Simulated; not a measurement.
## GaCuSe2 (I-42d): mode 10 E against volume, fitted and tested on a withheld row

System: GaCuSe2 (I-42d), 2 Cu, 2 Ga and 4 Se in the cell. From the study “GaCuSe2 (I-42d): zone-centre modes under pressure”.

Method: DFT PBEsol, scalar-relativistic, plane waves, PAW; PAW set soft_1. Settings shared by all rows: cutoff 420 eV, 8×8×8 k-mesh. 2 further members of the series met a limit of time or did not converge and are missing. At volume ratio 1.02 and 1.04 the gap on the mesh is under 0.05 eV, where mesh and smearing no longer suit, so these members are left out. These are harmonic frequencies at zero temperature: anharmonic shifts, linewidths and thermal expansion are left out. The PAW files were made for PBE; the program adapts parts of them to the functional of the run, but their partial waves stay those of PBE, an approximation that was not tested in this session. Only the zone centre was solved, so an instability at another wavevector cannot show here.

Each mode is tracked from rest by its pattern, and modes that stay within 0.3 cm⁻¹ of each other stand once; the 10 lowest of 15 levels; members with a gap under 0.05 eV are left out; shape and atoms are relaxed in each cell where symmetry leaves them free.

Results; the value marked ? is withheld:

| volume (Å³/atom) | mode 10 E (cm⁻¹) |
| --- | --- |
| 20.188 | 183.82 |
| 20.617 | 176.45 |
| 21.047 | ? |
| 21.476 | 162.30 |
| 22.765 | 142.54 |

Choose a law, fit it, and give the withheld mode 10 E (volume = 21.047 Å³/atom).

**Law.** A mode with a constant Grüneisen parameter γ obeys ln ω = const − γ ln V, a straight line in u = ln(V/21.047). In symbols, ln ω = c0 + c1 u, with mode 10 E in cm⁻¹.

**Fit.** Least squares on 4 rows: the means are 0.009083 for u and 5.109 for ln ω; the sums about the means are Sxx = 0.00839654 and Sxy = -0.0178147. So c1 = Sxy/Sxx = -2.1217 and c0 = 5.109 − c1 × 0.009083 = 5.1283.

| volume (Å³/atom) | u | ln ω | computed | fit | computed − fit |
| --- | --- | --- | --- | --- | --- |
| 20.188 | -0.04167 | 5.2140 | 183.82 | 184.327 | -0.507 |
| 20.617 | -0.020642 | 5.1730 | 176.45 | 176.284 | 0.166 |
| 21.476 | 0.020178 | 5.0894 | 162.30 | 161.659 | 0.641 |
| 22.765 | 0.078466 | 4.9596 | 142.54 | 142.853 | -0.313 |

The slope gives γ = −c1 = 2.12: the frequency falls as the cell expands.

**Prediction.** At volume = 21.047 Å³/atom, u = 0, the fit gives ln ω = 5.1283, so the law predicts 168.730 cm⁻¹. The computed value is 169.28 cm⁻¹, 0.550 above the prediction (0.3 % of it). The row lies between fitted rows, so this is an interpolation.

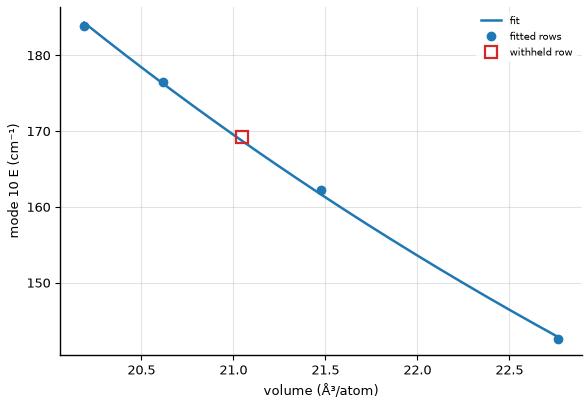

The rows, the fitted law and the withheld row.

Measured cost of this study's runs, whether or not they are used above (PBEsol, GaCuSe2, 8 atoms, k-mesh 8×8×8, cutoff 420 eV), all on 4 threads of Arm Neoverse V2, shared host:

| run | runs | wall time |
| --- | --- | --- |
| cell relaxation | 6 | 50 s to 2 min each |
| DFPT phonons | 5 | 17 to 20 min each |

[Hosts, paths, dates, database ids (printed as entryN), source tags and the programs' standing remarks are cut or masked in the printed files.]
